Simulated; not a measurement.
# PrWCl2: what a guessed cell relaxes into

Aim: relax a trial structure of PrWCl2 and see where it ends.

Method: DFT PBE, scalar-relativistic, plane waves, PAW; 4f electrons in the core of a trivalent norm-conserving potential.

1 further run of the same task is left out (set aside as unsound or not needed). Runs told in other sessions of the task aren't counted.

**1. The system as given**

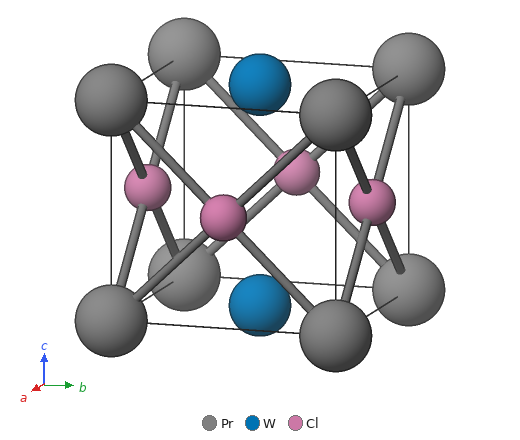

The starting structure, seen slightly off an axis (praseodymium grey, tungsten blue, chlorine pink). Atoms on the faces are drawn again on the opposite ones.

Coordinates:

```cif
data_structure
_symmetry_space_group_name_H-M 'P 1'
_symmetry_Int_Tables_number 1
_cell_length_a 4.8269
_cell_length_b 4.8269
_cell_length_c 4.6112
_cell_angle_alpha 90.000
_cell_angle_beta 90.000
_cell_angle_gamma 90.000
_cell_volume 107.43
loop_
_atom_site_label
_atom_site_type_symbol
_atom_site_fract_x
_atom_site_fract_y
_atom_site_fract_z
_atom_site_occupancy
Pr1 Pr 0.00000 0.00000 0.00000 1
W1 W 0.50000 0.50000 0.00000 1
Cl1 Cl 0.50000 0.00000 0.50000 1
Cl2 Cl 0.00000 0.50000 0.50000 1
```

Recipe of the guess: species swapped into a database cell of CrCoPt2 (P4/mmm, No. 123), with Pr on the Cr sites, W on the Co sites and Cl on the Pt sites. Lengths come from tabulated atomic sizes and are only a guess.

**2. A first look at the guess**

File input.yaml:

```yaml
crystal:
  lattice:
    - [4.82685418, 0.0, 0.0]
    - [0.0, 4.82685418, 0.0]
    - [0.0, 0.0, 4.61115915]
  atoms:
    - { symbol: Pr, position: [0.0, 0.0, 0.0] }
    - { symbol: W, position: [0.5, 0.5, 0.0] }
    - { symbol: Cl, position: [0.5, 0.0, 0.5] }
    - { symbol: Cl, position: [0.0, 0.5, 0.5] }
basis:
  ecutwfc: 660
kpoints:
  mp_grid: { grid: [4, 4, 4] }
hamiltonian:
  xc: pbe
  pseudopotentials:
    kind: paw
    paw: { Pr: "pseudopotentials/pbe/nc/lanthanide_3plus/Pr.nc.paw" }
scf:
  occupations: { method: gaussian, width: 0.1 }
  lower_state_search: "off"
output:
  forces: true
  stress: true
  eigenvalues: true
```

Started as:

```
> dft run input.yaml --threads 1 --pin off --max-ram 2560MiB --backend cpu --events-out ev --progress --plain --runs-dir out
```

Standard output (excerpt; [...] marks lines left out):

```text
[...]
SCF converged after 10 iterations
Free energy (F): -13544.218336 eV
[...]
E sigma→0 (E₀):  -13544.194484 eV
Entropy (-TS):   -0.047706 eV (-11.926 meV/atom)
Fermi energy:    9.292522 eV
[...]
--- Forces (eV/Å), atoms counted from 1 ---
  atom   1  Pr     0.00000000     0.00000000     0.00000000
  atom   2  W      0.00000000    -0.00000000    -0.00000000
  atom   3  Cl    -0.00000000    -0.00000000    -0.00000000
  atom   4  Cl    -0.00000000    -0.00000000     0.00000000
[...]
--- Stress (GPa, compression-positive) ---
       -9.138729      -0.000000       0.000000
       -0.000000      -9.138729       0.000000
        0.000000       0.000000      -9.037949
  P = ⅓ Tr σ = -9.1051 GPa (-91.051 kbar)
--- Band table (eV; the first three rows and the last of 18) ---
  k-point 0: bands = ["-64.9210", "-29.3723", "-28.9979", "-28.9979", "-28.1641", "-10.1617", "-9.9127", "-9.9127", "-7.3478", "-6.6522", "4.0064", "4.0064", "4.3435", "5.0594", "5.8158", "5.8158", "6.1815", "7.8154", "7.8223", "8.4099", "8.7299", "8.7299", "9.6341", "11.4049"]
[...]
```

It took 13 s on 1 thread of Intel Xeon at 2.50GHz (Skylake/Cascade Lake), shared host; peak memory 0.44 GiB.

Read-out: pressure -9.1 GPa, largest force 0.00 eV/Å, gap on this mesh none (metal). A cheap, loose relaxation comes first.

**3. Coarse relaxation**

Changes to input.yaml since step 2:

```diff
@@ -26 +26,9 @@
   eigenvalues: true
+  populations: true
+magnetization:
+  spin_polarized: true
+relax:
+  adjacent_minimum: "off"
+  f_tol: 0.04
+  max_steps: 70
+  cell: { stress_tol: 0.4 }
```

Started as:

```
> dft run input.yaml --threads 1 --pin off --max-ram 2560MiB --backend cpu --events-out ev --progress --plain --runs-dir out
```

Standard output:

```text
Warning: RAYON_NUM_THREADS=1 ignored (pool sized by the plan → 1); use --threads N
Pr: read from a norm-conserving record beside PAW files; such a site has no one-centre terms, and under a hybrid no exact exchange with its core (scaled_semilocal), whatever hamiltonian.pseudopotentials.frozen_core_exchange says
band count auto-derived: 27 (N_el = 39.0; filled up to band 20; 24 by the electrons, moments and atoms)
Engine: dft, x86_64-unknown-linux-gnu
Pseudopotentials: kind: paw
Pseudopotential: Pr, nc, valence charge 11, recommended cutoff 653.07327 eV (normal), <dir>
Pseudopotential: W, paw, valence charge 14, recommended cutoff 420 eV (normal), W.paw
Pseudopotential: Cl, paw, valence charge 7, recommended cutoff 420 eV (normal), Cl.paw
Functional definition: PBE
  parameter kappa = 0.804
  parameter beta = 0.06672455060314922
  exchange = pbe_x(kappa = kappa, mu = beta*pi^2/3)
  correlation = pbe_c(beta = beta)
Crystal: 4 atoms, lattice volume = 107.433 Å³
Basis set: ecut = 660 eV, 4135 PW (Γ), exchange–correlation on 90×90×80 points (8 copies of the dense FFT grid, shifted against one another)
Bands: 27, of which v1, the nominal top of the filled ones, is band 20 counted from 1 (19 counted from 0)
Symmetry: 16 space group operations
Space group: P4/mmm (ITA 123), of the structure as read, at distance tolerance 4.8e-5 Å
k-points: 18 of 64
Non-local potential: Pr, projectors of the file, l = 0: 2, l = 1: 2, l = 2: 2, l = 3: 1
Non-local potential: W, projectors of the file, l = 0: 3, l = 1: 2, l = 2: 2, l = 3: 1
Non-local potential: Cl, projectors of the file, l = 0: 2, l = 1: 2, l = 2: 2
PAW form: soft (Blöchl's): semilocal exchange-correlation on the pseudo side does not see the compensation charge
PAW one-centre angular grid: W, 590 points (default); XC on 64 Gauss nodes
PAW one-centre angular grid: Cl, 110 points (default); XC on 64 Gauss nodes
Initial density: superposition of atomic densities (chi_scale 0.1, normalization cell, long waves kept (reshape's long-wave potential 0.00 eV rms))
Initial wavefunctions: pseudopotential atomic-orbital guess
Functional: x = pbe(κ = 0.804, μ = 0.2195149727645171), c = pbe(β = 0.06672455060314922)
SCF iter   1: F=—  HF=-13548.528078 eV  |F-HF|=—  |Δ(HF+E_count)|=         —  Δρ=4.29e-2 (↑4.29e-2 ↓4.29e-2)  dr2=2.26e1  dr2_m=0.00e0  M=0.000 μB ∫|m|=0.000 μB  β_m=0.30  ethr=3.10e-3  ⟨swp⟩=5.7  Hψ=1881  notcnv=0
preconditioner: auto → Kerker (q_TF=auto, 2.304 Å⁻¹)  [metal: Δε(μ)=0.036 eV  Ē_g=5.817 eV  σ=0.100 eV  W_gap=0.20  n_scr=26 (ndim 8)  ℏωp=17.2 eV  f_vac=0.000  D(μ)=3.93/eV (n_scr^D=26)]
spin=Collinear: Kerker preconditioning applied to the charge; magnetization (m = ρ↑ − ρ↓) channel mixes plain (no charge-response kernel on spin).
SCF iter   2: F=—  HF=-13545.791725 eV  |F-HF|=—  |Δ(HF+E_count)|=    2.74e0  Δρ=2.35e-2 (↑2.35e-2 ↓2.35e-2)  dr2=6.67e0  dr2_m=0.00e0  M=0.000 μB ∫|m|=0.000 μB  β_m=0.44  ethr=3.10e-3  ⟨swp⟩=3.1  Hψ=948  notcnv=0  defer=26
SCF iter   3: F=—  HF=-13544.531811 eV  |F-HF|=—  |Δ(HF+E_count)|=    1.26e0  Δρ=1.09e-2 (↑1.09e-2 ↓1.09e-2)  dr2=1.23e0  dr2_m=0.00e0  M=0.000 μB ∫|m|=0.000 μB  β_m=0.44  ethr=3.10e-3  ⟨swp⟩=3.2  Hψ=879  notcnv=0  defer=27
SCF iter   4: F=—  HF=-13540.801926 eV  |F-HF|=—  |Δ(HF+E_count)|=    3.73e0  Δρ=6.56e-2 (↑6.56e-2 ↓5.88e-2)  dr2=7.52e-1  dr2_m=3.60e0  M=6.283 μB ∫|m|=6.283 μB  ethr=3.10e-3  ⟨swp⟩=2.1  Hψ=677  notcnv=0  defer=24
Mixer restart at iter 4: flushing history
SCF iter   5: F=—  HF=-13544.861944 eV  |F-HF|=—  |Δ(HF+E_count)|=         —  Δρ=1.86e-2 (↑1.86e-2 ↓1.63e-2)  dr2=1.11e0  dr2_m=7.84e-2  M=5.122 μB ∫|m|=5.123 μB  β_m=0.44  ethr=1.93e-3  ⟨swp⟩=4.2  Hψ=2672  notcnv=0  defer=61
SCF iter   6: F=—  HF=-13544.747042 eV  |F-HF|=—  |Δ(HF+E_count)|=   1.15e-1  Δρ=1.16e-2 (↑8.83e-3 ↓1.16e-2)  dr2=1.89e-1  dr2_m=6.14e-2  M=4.657 μB ∫|m|=4.659 μB  β_m=0.59  ethr=1.93e-3  ⟨swp⟩=2.5  Hψ=1456  notcnv=0  defer=67
SCF iter   7: F=—  HF=-13544.853048 eV  |F-HF|=—  |Δ(HF+E_count)|=   1.06e-1  Δρ=7.98e-3 (↑7.01e-3 ↓7.98e-3)  dr2=8.56e-2  dr2_m=4.90e-2  M=4.016 μB ∫|m|=4.044 μB  β_m=0.79  ethr=4.85e-4  ⟨swp⟩=2.4  Hψ=1420  notcnv=0  defer=69
SCF iter   8: F=—  HF=-13544.948340 eV  |F-HF|=—  |Δ(HF+E_count)|=   9.53e-2  Δρ=2.42e-3 (↑2.11e-3 ↓2.42e-3)  dr2=1.97e-2  dr2_m=3.54e-3  M=3.676 μB ∫|m|=3.824 μB  β_m=0.88  ethr=2.20e-4  ⟨swp⟩=2.3  Hψ=1629  notcnv=0  defer=69
SCF iter   9: F=—  HF=-13544.950621 eV  |F-HF|=—  |Δ(HF+E_count)|=   2.28e-3  Δρ=1.13e-3 (↑1.13e-3 ↓8.15e-4)  dr2=4.25e-3  dr2_m=4.07e-4  M=3.600 μB ∫|m|=3.766 μB  β_m=0.94  ethr=5.05e-5  ⟨swp⟩=2.7  Hψ=1866  notcnv=0  defer=59
SCF iter  10: F=—  HF=-13544.951019 eV  |F-HF|=—  |Δ(HF+E_count)|=   3.98e-4  Δρ=7.44e-4 (↑7.44e-4 ↓3.64e-4)  dr2=1.88e-3  dr2_m=1.78e-4  M=3.618 μB ∫|m|=3.773 μB  β_m=0.97  ethr=1.09e-5  ⟨swp⟩=2.7  Hψ=1532  notcnv=0  defer=59
SCF iter  11: F=—  HF=-13544.950938 eV  |F-HF|=—  |Δ(HF+E_count)|=   8.16e-5  Δρ=2.03e-4 (↑1.94e-4 ↓2.03e-4)  dr2=1.33e-4  dr2_m=2.12e-5  M=3.621 μB ∫|m|=3.769 μB  β_m=0.97  ethr=4.83e-6  ⟨swp⟩=2.2  Hψ=1247  notcnv=0  defer=57
SCF iter  12: F=—  HF=-13544.950973 eV  |F-HF|=—  |Δ(HF+E_count)|=   3.54e-5  Δρ=5.07e-5 (↑5.07e-5 ↓4.61e-5)  dr2=1.44e-5  dr2_m=5.76e-7  M=3.616 μB ∫|m|=3.765 μB  β_m=0.99  ethr=3.41e-7  ⟨swp⟩=2.1  Hψ=1400  notcnv=0  defer=57
SCF iter  13: F=—  HF=-13544.950912 eV  |F-HF|=—  |Δ(HF+E_count)|=   6.15e-5  Δρ=2.68e-5 (↑2.68e-5 ↓1.91e-5)  dr2=2.56e-6  dr2_m=3.14e-7  M=3.617 μB ∫|m|=3.767 μB  β_m=0.99  ethr=3.70e-8  ⟨swp⟩=2.1  Hψ=1473  notcnv=0  defer=57
SCF iter  14: F=—  HF=-13544.950912 eV  |F-HF|=—  |Δ(HF+E_count)|=   3.52e-7  Δρ=5.67e-6 (↑5.67e-6 ↓4.71e-6)  dr2=1.85e-7  dr2_m=7.40e-9  M=3.617 μB ∫|m|=3.767 μB  β_m=1.00  ethr=6.57e-9  ⟨swp⟩=2.2  Hψ=1334  notcnv=0  defer=57
SCF iter  15: F=-13544.950912 eV  HF=-13544.950912 eV  |F-HF|=4.94e-9  |Δ(HF+E_count)|=   8.75e-8  Δρ=1.68e-6 (↑1.68e-6 ↓1.39e-6)  dr2=1.18e-8  dr2_m=7.34e-10  M=3.617 μB ∫|m|=3.767 μB  ethr=2.56e-10  ⟨swp⟩=9.2  Hψ=4420  notcnv=0
SCF 1 converged in 15 iterations: F = -13544.950912 eV  dr2 = 1.18e-8
relax step   1: F+E_penalty+E_count = -13544.95091199 eV  Δ(F+E_penalty+E_count) = +0.000e0 eV  max|allowed force component| = 5.303e-29 eV/Å  Δτ_max = 0.0000 Å  P = -6.595 GPa  Ω = 107.433 Å³  (15 SCF iters, dr2 threshold 1.00e-7 eV, accepted)
[... 20 lines left out ...]
relax step   2: F+E_penalty+E_count = -13545.40117721 eV  Δ(F+E_penalty+E_count) = -4.503e-1 eV  max|allowed force component| = 1.193e-29 eV/Å  Δτ_max = 0.0000 Å  P = -3.225 GPa  Ω = 93.764 Å³  energy of the carried Pulay correction = +1.873e-4 eV  (10 SCF iters, dr2 threshold 4.00e-7 eV, accepted)
[... 17 lines left out ...]
relax step   3: F+E_penalty+E_count = -13545.46374258 eV  Δ(F+E_penalty+E_count) = -6.257e-2 eV  max|allowed force component| = 1.159e-29 eV/Å  Δτ_max = 0.0000 Å  P = +1.968 GPa  Ω = 83.506 Å³  energy of the carried Pulay correction = +3.508e-4 eV  (9 SCF iters, dr2 threshold 4.00e-7 eV, accepted)
[... 13 lines left out ...]
relax step   4: F+E_penalty+E_count = -13545.48008389 eV  Δ(F+E_penalty+E_count) = -1.634e-2 eV  max|allowed force component| = 9.023e-30 eV/Å  Δτ_max = 0.0000 Å  P = -0.322 GPa  Ω = 86.796 Å³  energy of the carried Pulay correction = +2.987e-4 eV  (7 SCF iters, dr2 threshold 4.00e-7 eV, accepted)
[... 11 lines left out ...]
relax step   5: F+E_penalty+E_count = -13545.48091918 eV  Δ(F+E_penalty+E_count) = -8.353e-4 eV  max|allowed force component| = 1.226e-29 eV/Å  Δτ_max = 0.0000 Å  P = -0.012 GPa  Ω = 86.340 Å³  energy of the carried Pulay correction = +3.055e-4 eV  (5 SCF iters, dr2 threshold 4.00e-7 eV, accepted)
[... 11 lines left out ...]
relax step   6: F+E_penalty+E_count = -13545.48045123 eV  Δ(F+E_penalty+E_count) = +4.680e-4 eV  max|allowed force component| = 7.091e-30 eV/Å  Δτ_max = 0.0000 Å  P = -0.012 GPa  Ω = 86.340 Å³  stress off target by 7.22e-2 GPa  SCF on the basis re-selected at this cell (its energy is not comparable with the rows above)  (5 SCF iters)
basis re-selected at this cell: Δ(F+E_penalty+E_count) = +4.680e-4 eV, ΔP = +0.000 GPa vs the last step (what re-selecting the basis moved, of the pressure what is left beyond the Pulay correction that the steps carried, after the strain that the cell walked since its last selection, with what the two solves' SCF thresholds leave and, on support functions, any second-order correction that the steps lacked; it is no measure of the basis error at this ecutwfc). The dense FFT grid was sized anew with the basis: this SCF ran on 40×40×36 points, the steps before it on 45×45×40, so part of this shift can come from that change (see relax.cell in the input reference). This SCF's stress stands 7.22e-2 GPa from its target on what of the cell is left free (relax.cell.stress_tol is 4.00e-1 GPa) and its largest allowed force component is 7.09e-30 eV/Å (relax.f_tol is 4.00e-2 eV/Å): within both
SCF converged after 5 iterations
Magnetization: 2.8798 μB (20.9399 up, 18.0601 down)
Absolute magnetization: 3.0233 μB (∫|ρ↑−ρ↓|, with the PAW one-centre terms)
Spin contamination: 0.0688 ħ² per cell (⟨S²⟩ above its minimum at these occupations)
Per-site moments (μB) at R_I (Å): [(-0.04858214161998374, 1.2782815683992803), (2.263033131577746, 1.2782815683992803), (0.052623123326471025, 1.2782815683992803), (0.05262312332647137, 1.2782815683992803)]
Free energy (F): -13545.480451 eV
Harris-Foulkes:  -13545.480451 eV  (|F-HF|=2.73e-11)
Internal energy: -13545.471998 eV  (E = F + TS)
E sigma→0 (E₀):  -13545.476225 eV
Entropy (-TS):   -0.008453 eV (-2.113 meV/atom)
Fermi energy:    12.572445 eV
--- Per-component energies (eV) ---
  E_band       = -218.531605
  E_kinetic    = 1006.055244
  E_local      = -1646.282080  (includes V_loc(G=0)·N_el)
  E_nonlocal   = 125.860904
  E_hartree    = 535.565591
  E_xc         = -712.784343
  E_vxc        = -655.339297  (∫ρ·V_xc dr)
  E_paw        = -9882.087090  (= ΣΔE_a)
  E_vpaw       = -119.957537  (= ΣTr[D̂ρ^β])
  E_aug_tail   = 0.000011  (compensation charges beyond the density's cutoff)
  E_ewald      = -2971.800236
  E_smearing   = -0.008453  (= −TS)
  E_closure    = 0.000000  (closes the sum)
  Σ components = -13545.480451   (vs F -13545.480451, Δ=0.00e0)
--- Forces (eV/Å), atoms counted from 1 ---
  atom   1  Pr     0.00000000     0.00000000     0.00000000
  atom   2  W      0.00000000    -0.00000000     0.00000000
  atom   3  Cl     0.00000000     0.00000000     0.00000000
  atom   4  Cl    -0.00000000     0.00000000     0.00000000
  max |Σ_I F_I| component: 9.50e-30 eV/Å
--- Stress (GPa, compression-positive) ---
       -0.054154       0.000000       0.000000
        0.000000      -0.054154       0.000000
        0.000000       0.000000       0.072189
  P = ⅓ Tr σ = -0.0120 GPa (-0.120 kbar)
--- Band table (eV; the first three rows and the last of 36) ---
  k-point 0 ↑: bands = ["-61.6550", "-26.3662", "-25.9781", "-25.9781", "-24.3569", "-6.4342", "-6.2418", "-6.2418", "-5.2692", "-4.1158", "6.1708", "6.1708", "6.7608", "7.5936", "8.5898", "8.5898", "8.8465", "10.1386", "10.1896", "10.4928", "11.0051", "11.0051", "12.9454", "14.8355", "14.8355", "16.2018", "17.9667"]
[... 3 lines left out ...]
--- Relaxed structure (5 steps of the walk, 5 accepted, 1 SCFs on fresh bases) ---
  F+E_penalty+E_count = -13545.48045123 eV   max|allowed force component| = 7.091e-30 eV/Å   (the final SCF, on the basis selected at the relaxed cell)
  cell:  # Å, volume = 86.3397 Å³
    - [4.502412391727327, -3.324355264305914e-33, -2.0043908141174027e-33]
    - [-2.1510534063155915e-33, 4.502412391727327, -9.471968124401043e-35]
    - [-3.070720056602319e-33, -9.048699392311082e-35, 4.259122578356209]
  atoms:
    - { symbol: Pr, position: [9.096560337466955e-34, 4.208236177171843e-36, 1.6315125113958908e-37] }
    - { symbol: W, position: [0.5, 0.5, 1.6315125113960976e-37] }
    - { symbol: Cl, position: [0.5, -2.1041180885859271e-35, 0.5] }
    - { symbol: Cl, position: [-8.757466121431418e-34, 0.5, 0.5] }
--- Löwdin populations: 4 sites ---
  site symbol       q [e]    m [muB]
     0     Pr     10.7664    -0.0996
     1      W     13.6839     2.8731
     2     Cl      7.1781     0.0205
     3     Cl      7.1781     0.0205
  spilling = 0.004962 (of n_electrons = 39.000000)
```

Wall time 2.7 min (1 thread of Intel Xeon at 2.50GHz (Skylake/Cascade Lake), shared host); peak memory 0.58 GiB.

Relaxation path:

| step | E - E(step 1) (eV/cell) | largest force component (eV/Å) | pressure (GPa) | volume (Å³) |
| --- | --- | --- | --- | --- |
| 1 | 0.0000 | 0.0000 | -6.60 | 107.43 |
| 2 | -0.4503 | 0.0000 | -3.22 | 93.76 |
| 3 | -0.5128 | 0.0000 | 1.97 | 83.51 |
| 4 | -0.5292 | 0.0000 | -0.32 | 86.80 |
| 5 | -0.5300 | 0.0000 | -0.01 | 86.34 |
| 6 | -0.5295 | 0.0000 | -0.01 | 86.34 |

Step 1 is the start. Step 6 repeats the geometry before it on a plane-wave basis chosen anew for that cell, so its energy need not be comparable with the rows above.

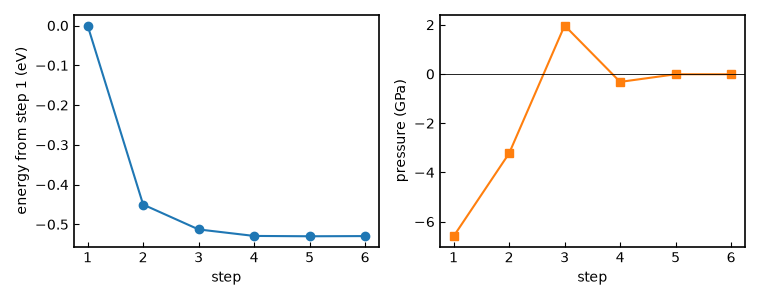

Energy and pressure along the relaxation.

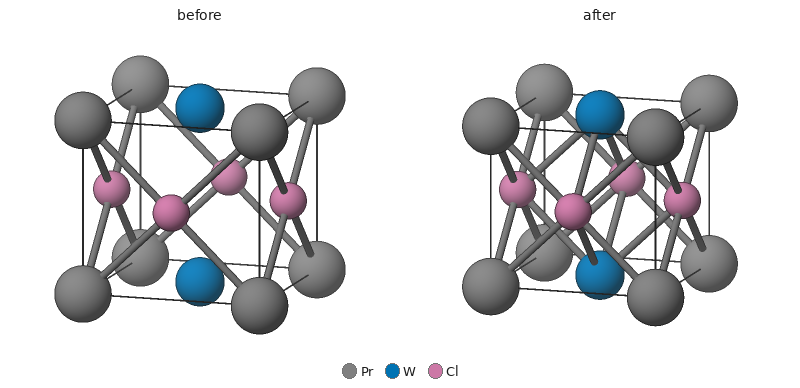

Before and after, at one scale.

|  | before | after | change |
| --- | --- | --- | --- |
| a (Å) | 4.827 | 4.502 | -6.7 % |
| b (Å) | 4.827 | 4.502 | -6.7 % |
| c (Å) | 4.611 | 4.259 | -7.6 % |
| volume (Å³/atom) | 26.86 | 21.58 | -19.6 % |
| shortest distance (Å) | 3.338 | 3.099 | -7.2 % |
| space group (0.01 Å) | P4/mmm | P4/mmm | same |

Forces and stress were held to the start's 16 operations: a distortion of lower symmetry was not tested.

Per atom:

| atom | moment in the atom's sphere (μB) | Löwdin electrons |
| --- | --- | --- |
| Pr1 | -0.05 | 10.77 |
| W2 | 2.26 | 13.68 |
| Cl3 | 0.05 | 7.18 |
| Cl4 | 0.05 | 7.18 |

The Löwdin counts miss 0.19 of the 39 electrons, which the atomic orbitals do not span, so they are no charges.

(Continued in part 2 of 2.)
